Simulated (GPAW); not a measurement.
**Second-order optical response of AgI (Iodargyrite)**

How strongly does AgI (Iodargyrite) double the frequency of light? The cell comes from an older database entry, whose edges can differ from later determinations, mostly by under a per cent.

Main program and level: GPAW 26.7.0; DFT, PBE, plane-wave PAW (GPAW data sets), scalar-relativistic, independent-particle second-harmonic generation.

The database entry behind the starting cell is an old determination (1935), so it need not match the best structure at ambient conditions.

## 1. Starting point

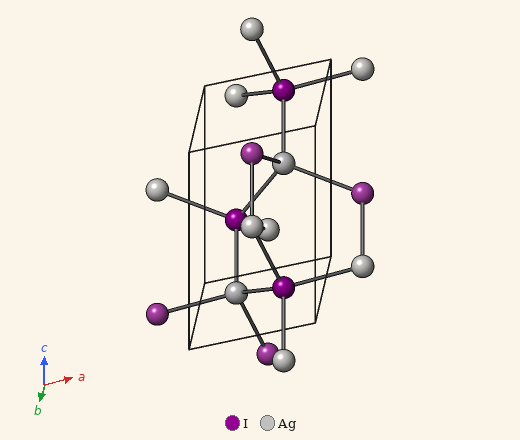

Start, viewed from a free direction; iodine purple, silver light grey. Some periodic images of atoms are drawn too.

## 2. Ground state

First the ground state: is it a metal or has it a gap?

This step: DFT, PBE, plane-wave PAW (GPAW data sets), scalar-relativistic, ground state (GPAW 26.7.0).

Input file gs.py:

```python
from ase import Atoms
from ase.dft.bandgap import bandgap
from gpaw import GPAW, PW, FermiDirac

atoms = Atoms(['I', 'I', 'Ag', 'Ag'],
              cell=[[4.590000000017, 0.000000000000, 0.000000000000],
                    [-2.295000000008, 3.975056603385, 0.000000000000],
                    [0.000000000000, 0.000000000000, 7.520000000000]],
              scaled_positions=[[0.333333333333, 0.666666666667, 0.500000000000],
                                [0.666666666667, 0.333333333333, 0.000000000000],
                                [0.333333333333, 0.666666666667, 0.130000000000],
                                [0.666666666667, 0.333333333333, 0.630000000000]],
              pbc=[True, True, True])
atoms.calc = GPAW(mode=PW(500), xc='PBE', kpts={'size': (6, 6, 3), 'gamma': True},
                  occupations=FermiDirac(0.05), maxiter=150, txt='gs.txt')
print('energy (eV)', atoms.get_potential_energy())
print('Fermi level (eV)', atoms.calc.get_fermi_level())
print('valence electrons', atoms.calc.get_number_of_electrons())
print('gap (eV)', bandgap(atoms.calc, output=None)[0])
print('direct gap (eV)', bandgap(atoms.calc, direct=True, output=None)[0])
atoms.calc.write('gs.gpw')
```

On the command line:

```bash
> OMP_NUM_THREADS=1 python gs.py
```

Numbers of over 12 decimals in the logs are rounded to 6 here.

The log of the run:

```text
__  _  _
 | _ |_)|_||  |
 |__||  | ||/\| - 26.7.0

Versions:
  Python: 3.12.14
  ASE:    3.29.0
  Numpy:  2.5.5
  Scipy:  1.18.1
  Libxc:  7.0.0

Input parameters:
  mode=PW(ecut=500.0),
  kpts=MonkhorstPack(size=(6, 6, 3), gamma=True),
  maxiter=150,
  occupations=Occupations(name='fermi-dirac', width=0.05, fixmagmom=False),
  xc=XC(name='PBE')

Diagonalizing LCAO Hamiltonian
Converting LCAO to pw mode

            Ag
[...]
|         16 |         0.022 |     2.000 |
|         17 |         0.022 |     2.000 |
[...]
|         30 |         9.726 |     0.000 |
|         31 |        10.374 |     0.000 |

Gap: 1.374 eV
Transition (v -> c):
  (s=0, k=0, n=23, [0.00, 0.00, 0.00]) -> (s=0, k=0, n=24, [0.00, 0.00, 0.00])
No difference between direct/indirect transitions

--- standard output ---
energy (eV) -9.712123
Fermi level (eV) 3.729205
valence electrons 48.0
gap (eV) 1.373721
direct gap (eV) 1.373721
[key lines of the parts left out:]
Converged in 8 steps
Free energy:      -9.712123
dipole moment: (0.000021, 0.000036, -39.886047)  # |e|*Ang
```

It took 29 s on 1 thread of Arm Neoverse V1, shared host; peak memory 0.2 GiB.

Numbers from this step:

| Property | Result |
| --- | --- |
| energy | -9.712 eV |
| Fermi energy | 3.729 eV |
| gap on the k-mesh | 1.374 eV |
| direct gap on the mesh | 1.374 eV |
| electrons | 48 |

There is a gap, 1.37 eV on this mesh (points off the mesh can give less).

## 3. Momentum matrix elements

Second-order sums need momentum matrix elements between all pairs of bands on a mesh that isn't folded by the point group.

This step: DFT, PBE, plane-wave PAW (GPAW data sets), scalar-relativistic, bands at fixed density, momentum matrix elements (GPAW 26.7.0).

Input file nlo.py:

```python
from ase.dft.bandgap import bandgap
from gpaw import GPAW, FermiDirac
from gpaw.nlopt.matrixel import make_nlodata

calc = GPAW('gs.gpw').fixed_density(kpts={'size': (8, 8, 4), 'gamma': False}, nbands=50, convergence={'bands': 44},
                                    occupations=FermiDirac(0.001), symmetry={'point_group': False, 'time_reversal': True}, txt='nlo.txt')
print('gap (eV)', bandgap(calc, output=None)[0])
print('direct gap (eV)', bandgap(calc, direct=True, output=None)[0])
print('top band over the Fermi level (eV)', min(calc.get_eigenvalues(kpt=k)[43] for k in range(len(calc.get_ibz_k_points()))) - calc.get_fermi_level())
calc.write('nlo.gpw', mode='all')
make_nlodata('nlo.gpw', ni=12, nf=44).write('mml.npz')
```

On the command line:

```bash
> OMP_NUM_THREADS=1 python nlo.py
```

The log of the run:

```text
Diagonalizing LCAO Hamiltonian
Converting LCAO to pw mode
convergence criteria:
- Maximum integral of absolute [eigenst]ate change: 4e-08 eV^2 / valence electron
maximum number of iterations: 150

SCF iterations
|iter     |      energy | eigst |  dens |
|iter:   1||             | +2.81 |       |
|iter:   2||             | +1.42 |       |
|iter:   3||             | +0.46 |       |
[...]
|iter:  10||             | -6.52 |       |
|iter:  11||             | -7.33 |       |
|iter:  12||             | -7.75c|       |
SCF steps: 12
  __  _  _
 | _ |_)|_||  |
[...]
Versions:
  Python: 3.12.14
  ASE:    3.29.0
  Numpy:  2.5.5
  Scipy:  1.18.1
  Libxc:  7.0.0

Input parameters:
  mode=PW(ecut=500.0),
  convergence={'bands': 44},
  gpts=array([24, 24, 40]),
  kpts=MonkhorstPack(size=(8, 8, 4), gamma=False),
  maxiter=150,
  nbands=50,
  occupations=Occupations(name='fermi-dirac', width=0.001, fixmagmom=False),
  parallel={},
  symmetry=Symmetry(point_group=False),
  xc=XC(name='PBE')

--- standard output ---
gap (eV) 1.805896
direct gap (eV) 1.805896
top band over the Fermi level (eV) 12.510556
At least 0.01 GB of memory is required on master.
Calculating momentum matrix elements for spin channel 0.
20.838165s |----------------------------------------| Time: 10.391s
```

Elapsed: 7.6 min, on 1 thread; peak memory 0.66 GiB.

Read-outs, printed or worked out from the files:

```
direct gap on the mesh : 1.806 eV
```

## 4. Second-harmonic generation

χ(2) couples two photons to one and vanishes in a crystal with a centre of inversion.

This step: DFT, PBE, plane-wave PAW (GPAW data sets), scalar-relativistic, independent-particle second-harmonic generation (GPAW 26.7.0).

Input file shg.py:

```python
import numpy as np
from gpaw.mpi import world
from gpaw.nlopt.basic import NLOData
from gpaw.nlopt.shg import get_shg

nlodata = NLOData.load('mml.npz', comm=world)
w = np.linspace(0.05, 6, 121)
for pol in ['xxz', 'zxx', 'zzz']:
    x = get_shg(nlodata, freqs=w, eta=0.05, pol=pol, eshift=0, gauge='lg', out_name=f'shg_{pol}.npy')
    np.savetxt(f'shg_{pol}.txt', np.c_[w, x[1].real * 1e12, x[1].imag * 1e12], fmt='%.5g', header='eV, Re and Im chi(2) in pm/V')
```

On the command line:

```bash
> OMP_NUM_THREADS=1 python shg.py
```

The log of the run:

```text

--- standard output ---
Calculating SHG spectrum (in 1 cores).
Calculation in the lg gauge for element xxz.
At least 36.00 MB of memory is required.
48.579742s |----------------------------------------| Time: 24.242s

Calculating SHG spectrum (in 1 cores).
Calculation in the lg gauge for element zxx.
At least 36.00 MB of memory is required.
48.819702s |----------------------------------------| Time: 24.461s

Calculating SHG spectrum (in 1 cores).
Calculation in the lg gauge for element zzz.
At least 36.00 MB of memory is required.
48.595703125s |----------------------------------------| Time: 24.311s
```

Wall time 74 s (1 thread); peak memory 0.1 GiB.

Numbers from this step:

| Item | Value |
| --- | --- |
| largest chi(2) component at low energy | 72.79 pm/V |
| largest chi(2) at a resonance | 830.9 pm/V |

The |χ(2)(−2ω;ω,ω)| by pump photon energy:

```csv
pump photon energy (eV),xxz (pm/V),zxx (pm/V),zzz (pm/V)
0.5,44.7,42.8,87.5
1.0,72.2,146,149
1.5,72.5,56.8,81.7
2.0,72.0,59.1,287
2.5,102,99.9,219
3.0,159,186,313
3.5,127,57.3,345
4.0,277,7.96,297
4.5,31.6,76.1,193
5.0,44.2,34.7,80.4
5.5,9.42,134,28.9
6.0,4.34,30.4,28.7
```

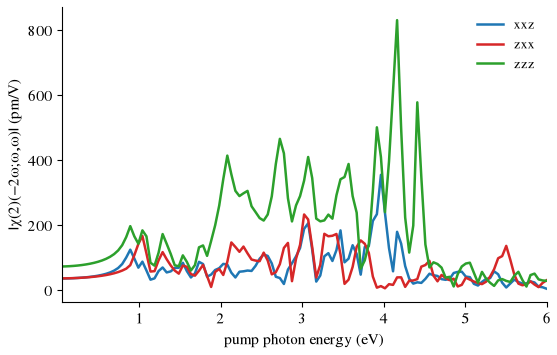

|χ(2)(−2ω;ω,ω)|, plotted against pump photon energy.

## 5. Shift current

The shift current is the intrinsic part of the bulk photovoltaic effect.

This step: DFT, PBE, plane-wave PAW (GPAW data sets), scalar-relativistic, independent-particle shift current (GPAW 26.7.0).

Input file shift.py:

```python
import numpy as np
from gpaw.mpi import world
from gpaw.nlopt.basic import NLOData
from gpaw.nlopt.shift import get_shift

nlodata = NLOData.load('mml.npz', comm=world)
w = np.linspace(0.0, 8, 121)
for pol in ['xxz', 'zxx', 'zzz']:
    x = get_shift(nlodata, freqs=w, eta=0.2, pol=pol, eshift=0, Etol=0.01, out_name=f'shift_{pol}.npy')
    np.savetxt(f'shift_{pol}.txt', np.c_[w, x[1].real * 1e6], fmt='%.5g', header='eV, sigma in uA/V^2')
```

On the command line:

```bash
> OMP_NUM_THREADS=1 python shift.py
```

The log of the run:

```text

--- standard output ---
Calculating shift current (in 1 cores).
Calculation for element xxz.
At least 36.00 MB of memory is required.
1.075806s |----------------------------------------| Time: 0.493s

Calculating shift current (in 1 cores).
Calculation for element zxx.
At least 36.00 MB of memory is required.
1.000519s |----------------------------------------| Time: 0.496s

Calculating shift current (in 1 cores).
Calculation for element zzz.
At least 36.00 MB of memory is required.
0.941010s |----------------------------------------| Time: 0.462s
```

Run time: 2.3 s. Hardware: 1 thread; peak memory 0.1 GiB.

This step gave:

| Property | Result |
| --- | --- |
| largest shift conductivity in size | 36.37 uA/V² |

Shift-current conductivity against photon energy; values in uA/V²:

```csv
photon energy (eV),xxz,zxx,zzz
0.0,0,0,0
0.5,0.0179,0.0744,-0.194
1.0,0.0544,0.194,-0.477
1.5,0.225,0.626,-1.28
2.0,1.04,2.02,-4.44
2.5,1.27,2.09,-4.94
3.0,0.945,3.38,-5.59
3.5,-3.79,4.54,-12.3
4.0,-8.49,5.56,-22.5
4.5,-3.31,5.80,-30.1
5.0,2.43,6.21,-27.6
5.5,10.5,1.50,-31.5
6.0,12.6,12.1,-25.8
6.5,4.14,12.6,-25.6
7.0,-4.38,7.53,-13.1
7.5,3.12,5.37,-3.77
8.0,-0.628,2.81,-9.02
```

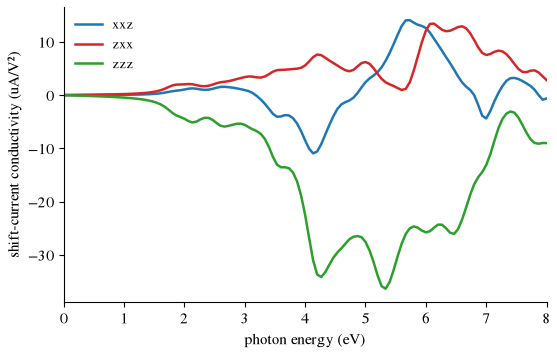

Shift-current conductivity, plotted against photon energy.

## 6. Summary of results

```json
{
  "largest chi(2) component at low energy (second-harmonic generation, zzz)": "72.8 pm/V",
  "largest shift conductivity in size (shift current)": "36.4 uA/V²"
}
```

What this shows: The largest component at low energy is 72.8 pm/V; the highest resonance of the components run reaches 831 pm/V on the program's fine grid, a height that hangs on mesh and broadening. Heights and fine structure depend on the k-mesh and the broadening typed. These are independent-particle sums without local fields or excitons, and a gap that is too small makes χ(2) too large. Spin-orbit coupling is left out although heavy atoms are present. Second-order sums converge slowly in k, and this mesh is coarse, so single components can be off by a large factor.

[Machine, clock and banner lines and Python warnings are left out of the logs.]

[Logs are printed without paths, hosts, clocks, repeated set-up lines and the standing remarks that a program may print on its own settings, such as how far it seeks lower states.]

[Hosts, paths, dates, database ids (printed as entryN), source tags and the programs' standing remarks are cut or masked in the printed files.]
